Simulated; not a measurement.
# GeSe₂: electron bands

A single layer of GeSe₂ with a square cell, 3.1 Å from its lowest to its highest nuclei, a = 3.716 Å in the plane. The plot shows bands taken from a PBE calculation by the program (a plane-wave cutoff of 420 eV and 7 × 7 × 1 k-points). Zero is the top of the valence band.

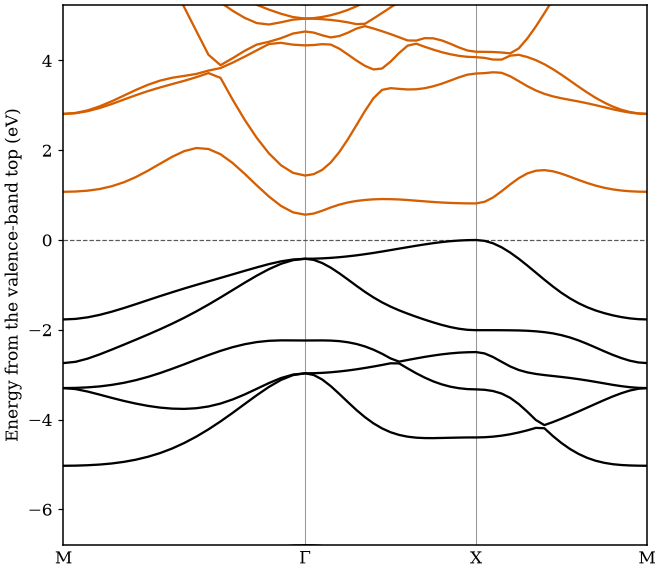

On the lines shown, the highest filled state is at X, the lowest empty one at Γ. That makes an indirect gap of 0.56 eV. Vertical transitions start at 0.81 eV, at X. The uppermost set of filled bands, five in number, spans 5.0 eV on these lines. Gaps from PBE tend to fall short of measured ones, often by a third or more. The run leaves out spin–orbit coupling, which splits some of these bands by up to a few tenths of an eV.

```
point  highest filled (eV)  lowest empty (eV)  difference (eV)
    M                −1.77               1.07             2.84
    Γ                −0.42               0.56             0.98
    X                 0.00               0.81             0.81
```

Cost of the run (SCF and bands, PBE, GeSe2, 3 atoms, k-mesh 7×7×1, cutoff 420 eV): 1.9 s of wall time on 4 threads of AMD EPYC 9R45 (Zen 5), shared host.
